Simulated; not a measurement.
# Complex band structure of SrZrO₃

SrZrO₃, cubic, space group Pm3̄m (No. 221), a = 4.198 Å. The states were computed for this cell by PBE. Shown are waves along the normal of the (110) plane, without any component across it: on the right those that travel, on the left how fast the others decay. Energies count from the highest filled level.

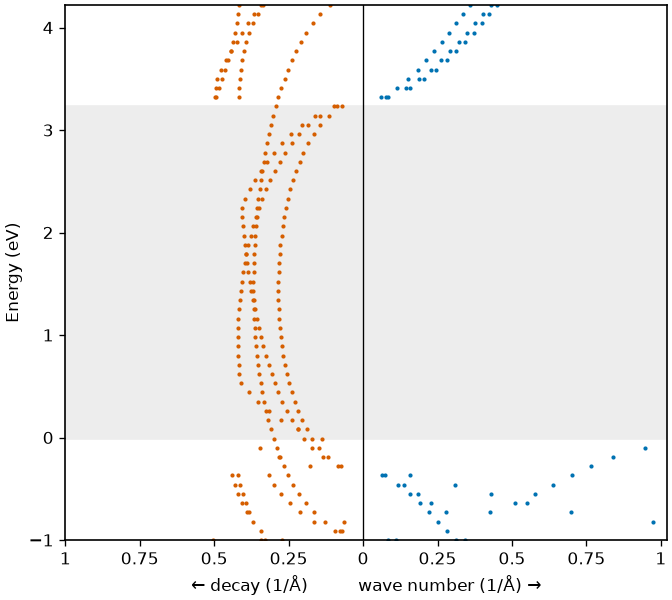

In the shaded range no wave travels along this direction; there every state dies off. The slowest one falls off by a factor e over 3.5 Å where it decays the fastest, 1.4 eV above the lower edge of that range. The chance to tunnel goes with the square of the amplitude: a layer 2.0 nm thick passes of the order of exp(−2 × 0.29 × 20) = 1 × 10⁻⁵ of the waves at that energy. PBE makes the gap too small as a rule, and with it the decay. The structure is taken as given: this run doesn't tell whether it is the form that the compound takes at room conditions.

Measured cost: 86 s on 2 threads of Intel Xeon 6975P-C (Granite Rapids), shared host (SCF and transmission, PBE, SrZrO3, 5 atoms, k-mesh 8×8×8, cutoff 420 eV).
